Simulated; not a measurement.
## Run report: CuPt, single-point calculation

- system: CuPt (R-3m, 2 atoms in the cell)
- method: DFT r2SCAN, scalar-relativistic, plane waves, PAW, no spin polarisation

The structure derives from a Materials Project entry. Figures and captions count atoms from 1; the log counts them from 0 in places.

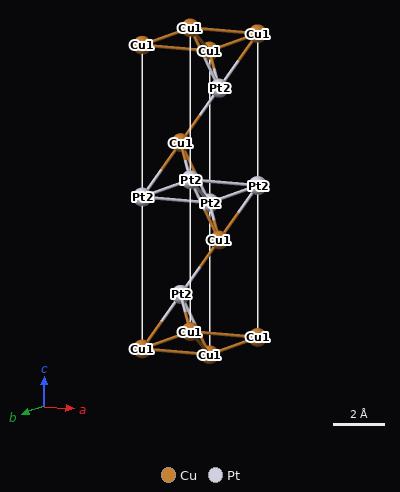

*The structure (ball-and-stick view of the cell 3 times as large as that of the calculation, set on its symmetry axes, seen at an oblique angle; atoms are numbered from 1 in the order of the input).*

**The input**
```yaml
crystal:
  lattice:
    - [1.3622969706, 0.7865225227, 4.24445499]
    - [-1.3622969706, 0.7865225227, 4.24445499]
    - [0.0, -1.5730450453, 4.24445499]
  atoms:
    - { symbol: Cu, position: [0.0, 0.0, 0.0] }
    - { symbol: Pt, position: [0.5, 0.5, 0.5] }
basis:
  ecutwfc: 500
kpoints:
  mp_grid: { grid: [6, 6, 6] }
hamiltonian:
  xc: r2scan
scf:
  occupations: { method: gaussian, width: 0.1 }
output:
  forces: true
  stress: true
  eigenvalues: true
```

Command:
```bash
dft run input.yaml --threads 1 --pin off --max-ram 2560MiB --backend cpu --events-out ev --progress --plain --runs-dir out
```

**What the program printed**
```
basis.fft_grid_basis auto: the FFT boxes are laid along the combinations [[1, 0, -1], [0, 1, -1], [0, 0, 1]] of the cell's own vectors, 2.725, 2.725 and 4.527 Å long. The dense box has 20×20×36 points. Along the cell's own vectors, as sized, it would have 36×36×36, 3.24 times as many. Of the 12 symmetry operations that the crystal satisfies within crystal.symmetry.tolerance (time reversal apart; of a slab, those that keep its plane) the dense box along the cell's own vectors carries 12, and the one as laid loses 8 of those. basis.fft_grid_basis: typed keeps the cell's own vectors: state it where this run's energies or levels are differenced outside the engine with another run's, or held beside a run that keeps those vectors.
Engine: dft, x86_64-unknown-linux-gnu
Pseudopotentials: kind: paw
Pseudopotential: Cu, paw, valence charge 19, recommended cutoff 500 eV (meta_gga), Cu.paw
Pseudopotential: Pt, paw, valence charge 18, recommended cutoff 500 eV (meta_gga), Pt.paw
Functional definition: r2SCAN
  parameter k0 = 0.174
  parameter k1 = 0.065
  parameter a1 = 4.9479
  exchange = r2scan_x(k0 = k0, k1 = k1, a1 = a1)
  correlation = r2scan_c
Crystal: 2 atoms, lattice volume = 27.287 Å³
Basis set: ecut = 500 eV, 675 PW (Γ), FFT grids on a1−a3, a2−a3, a3, exchange–correlation on 80×80×144 points (64 copies of the dense FFT grid, shifted against one another)
Bands: 23, of which v1, the nominal top of the filled ones, is band 19 counted from 1 (18 counted from 0)
Symmetry: 12 space group operations
Space group: R-3m (ITA 166), of the structure as read, at distance tolerance 3.0e-5 Å
k-points: 32 of 216
Non-local potential: Cu, projectors of the file, l = 0: 3, l = 1: 2, l = 2: 3, l = 3: 1
Non-local potential: Pt, projectors of the file, l = 0: 3, l = 1: 2, l = 2: 2, l = 3: 1
PAW form: soft (Blöchl's): semilocal exchange-correlation on the pseudo side does not see the compensation charge
PAW frozen core: Cu, regenerated for the run's functional (the file was generated under x = pbe(κ = 0.804, μ = 0.2195149727645171), c = pbe(β = 0.06672455060314922))
PAW frozen core: Pt, regenerated for the run's functional (the file was generated under x = pbe(κ = 0.804, μ = 0.2195149727645171), c = pbe(β = 0.06672455060314922))
PAW one-centre angular grid: Cu, 590 points (default); XC on 160 Gauss nodes
PAW one-centre angular grid: Pt, 590 points (default); XC on 160 Gauss nodes
Initial density: superposition of atomic densities (neutral atoms: chi_scale 0, normalization atom), corrected by the library's trained network
Initial wavefunctions: pseudopotential atomic-orbital guess
Functional: x = r2scan, c = r2scan; τ floored in thin density (d = 2e-4 eV/Å³)
SCF iter   1: F=—  HF=-19168.488047 eV  |F-HF|=—  |Δ(HF+E_count)|=         —  Δρ=3.29e-2  dr2=1.71e-1  dr2_τ=1.31e-2  ethr=1.77e-3  ⟨swp⟩=5.0  Hψ=2873  notcnv=0
preconditioner: auto → none  [insulator: Δε(μ)=0.292 eV  Ē_g=11.378 eV  σ=0.100 eV  W_gap=0.75  n_scr=14 (ndim 8)  ℏωp=32.6 eV  f_vac=0.000  D(μ)=0.43/eV (n_scr^D=2)  ε∞_Penn≈9.2]
SCF iter   2: F=—  HF=-19168.515323 eV  |F-HF|=—  |Δ(HF+E_count)|=   2.73e-2  Δρ=3.71e-2  dr2=2.45e-1  dr2_τ=2.10e-3  ethr=4.61e-4  ⟨swp⟩=2.1  Hψ=1654  notcnv=0  defer=14
SCF iter   3: F=—  HF=-19168.466668 eV  |F-HF|=—  |Δ(HF+E_count)|=   4.87e-2  Δρ=9.28e-3  dr2=1.73e-2  dr2_τ=1.72e-3  ethr=4.61e-4  ⟨swp⟩=2.0  Hψ=1097  notcnv=0  defer=14
SCF iter   4: F=—  HF=-19168.465085 eV  |F-HF|=—  |Δ(HF+E_count)|=   1.58e-3  Δρ=4.08e-3  dr2=2.25e-3  dr2_τ=5.86e-5  ethr=4.67e-5  ⟨swp⟩=1.0  Hψ=992  notcnv=0  defer=14
SCF iter   5: F=—  HF=-19168.465178 eV  |F-HF|=—  |Δ(HF+E_count)|=   9.34e-5  Δρ=5.18e-4  dr2=4.51e-5  dr2_τ=1.81e-6  ethr=6.08e-6  ⟨swp⟩=2.7  Hψ=1028  notcnv=0  defer=14
SCF iter   6: F=—  HF=-19168.465176 eV  |F-HF|=—  |Δ(HF+E_count)|=   1.69e-6  Δρ=1.04e-4  dr2=1.12e-6  dr2_τ=1.99e-7  ethr=1.22e-7  ⟨swp⟩=2.2  Hψ=1016  notcnv=0  defer=14
SCF iter   7: F=—  HF=-19168.465179 eV  |F-HF|=—  |Δ(HF+E_count)|=   2.35e-6  Δρ=3.93e-5  dr2=2.64e-7  dr2_τ=2.11e-8  ethr=3.03e-9  ⟨swp⟩=2.0  Hψ=1145  notcnv=0  defer=14
SCF iter   8: F=-19168.465179 eV  HF=-19168.465179 eV  |F-HF|=5.41e-9  |Δ(HF+E_count)|=   1.02e-8  Δρ=7.11e-6  dr2=7.68e-9  dr2_τ=3.21e-10  ethr=2.70e-10  ⟨swp⟩=5.9  Hψ=2786  notcnv=0
SCF 1 converged in 8 iterations: F = -19168.465179 eV  dr2 = 7.68e-9
  greatest PAW one-centre occupation: 1.000 electrons in one spin orbital (limit 2), on the Pt atom at site 1 (counted from 0), in its partial waves of l = 0
```

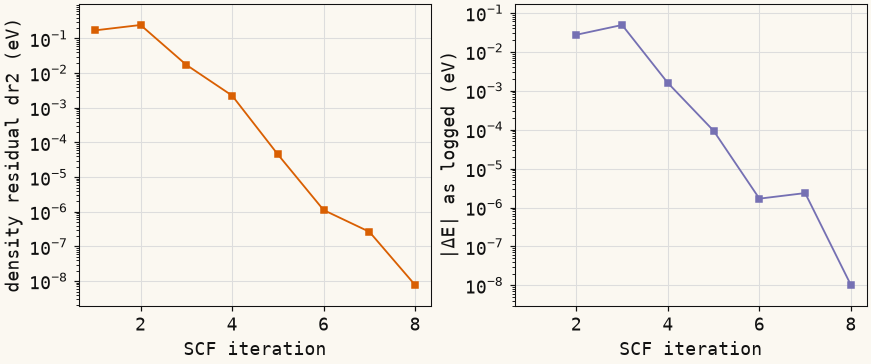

*Convergence of the self-consistent field: density residual dr2 and size of the energy change against the SCF iteration.*

The residual falls almost steadily, with no more than small rises.

```
SCF converged after 8 iterations
Free energy (F): -19168.465179 eV
Harris-Foulkes:  -19168.465179 eV  (|F-HF|=5.41e-9)
Internal energy: -19168.463077 eV  (E = F + TS)
E sigma→0 (E₀):  -19168.464128 eV
Entropy (-TS):   -0.002102 eV (-1.051 meV/atom)
Fermi energy:    19.570893 eV
--- Per-component energies (eV) ---
  E_band       = -523.533677
  E_kinetic    = 938.657185
  E_local      = -5674.536889  (includes V_loc(G=0)·N_el)
  E_nonlocal   = 601.580660
  E_hartree    = 2419.409683
  E_xc         = -333.945093
  E_vxc        = -462.063104  (∫ρ·V_xc dr)
  E_paw        = -11162.025524  (= ΣΔE_a)
  E_vpaw       = -796.412561  (= ΣTr[D̂ρ^β])
  E_aug_tail   = 0.000298  (compensation charges beyond the density's cutoff)
  E_vtau       = 30.428606  (kinetic-family band-sum trace: ∫τ·v_τ [+ j·A + Jᵃ·Aᵃ] dr)
  E_ewald      = -5957.070796
  E_core_change = -0.532602  (= ΣΔE_core)
  E_smearing   = -0.002102  (= −TS)
  E_closure    = -0.000000  (closes the sum)
  Σ components = -19168.465179   (vs F -19168.465179, Δ=0.00e0)
--- Forces (eV/Å), atoms counted from 1 ---
  atom   1  Cu    -0.00000000     0.00000000     0.00000000
  atom   2  Pt     0.00000000     0.00000000     0.00000000
  max |Σ_I F_I| component: 6.73e-29 eV/Å
--- Stress (GPa, compression-positive) ---
       -0.549196       0.000000       0.000000
        0.000000      -0.549196      -0.000000
       -0.000000      -0.000000      -1.399887
  P = ⅓ Tr σ = -0.8328 GPa (-8.328 kbar)
--- Band table (eV; the first three rows and the last of 32) ---
  k-point 0: bands = ["-96.2416", "-80.6018", "-52.1082", "-52.0443", "-52.0443", "-34.1562", "-34.0367", "-34.0367", "9.8250", "13.3595", "15.9988", "15.9988", "16.8205", "16.8205", "17.0432", "17.8883", "17.8883", "19.3443", "19.3443", "19.7773", "25.9558", "35.9275", "38.9546"]
  k-point 1: bands = ["-96.2408", "-80.5935", "-52.1070", "-52.0539", "-52.0468", "-34.1571", "-34.1409", "-34.0661", "10.8287", "14.0147", "15.5699", "16.2755", "16.6236", "17.0270", "17.1794", "17.3503", "17.7115", "18.0479", "19.0690", "22.5499", "26.3669", "34.1312", "37.2981"]
  k-point 2: bands = ["-96.2390", "-80.5771", "-52.1045", "-52.0732", "-52.0517", "-34.3934", "-34.1244", "-34.1102", "12.8500", "14.4088", "15.1137", "16.2007", "16.6428", "16.9807", "17.2139", "17.6786", "18.4588", "18.4642", "19.2180", "24.5676", "27.4632", "29.2851", "33.3225"]
  k-point 31: bands = ["-96.2416", "-80.6018", "-52.1077", "-52.0443", "-52.0443", "-34.1591", "-34.0368", "-34.0368", "11.2011", "13.2695", "15.8012", "16.2814", "16.2814", "16.8851", "17.2062", "17.2062", "17.7203", "17.7203", "18.6164", "18.6164", "32.7888", "36.2999", "36.3935"]
```

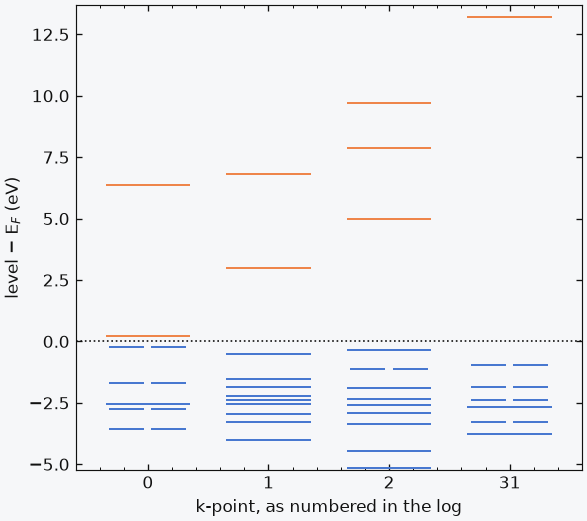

*Kohn–Sham levels near the Fermi level (dotted) at the few k-points that the log prints; levels within 0.02 eV of each other stand side by side.*

The system is metallic on the full mesh.

**Key numbers**

| quantity | value |
| --- | --- |
| outcome | converged |
| space group (tolerance 0.01 Å) | R-3m (166) |
| electrons treated | 37 |
| free energy | −19168.4652 eV |
| Fermi energy | 19.571 eV |
| gap on the k-point mesh | none (metallic) |
| pressure | −0.83 GPa |
| largest force (length of the vector) | under 0.001 eV/Å |
| hardware | 1 thread of Intel Xeon (Granite Rapids), 32 GiB of memory available, shared host |
| wall time | 1.9 s |
| peak memory | 0.4 GiB |

Spin–orbit coupling is left out, which matters for Pt.
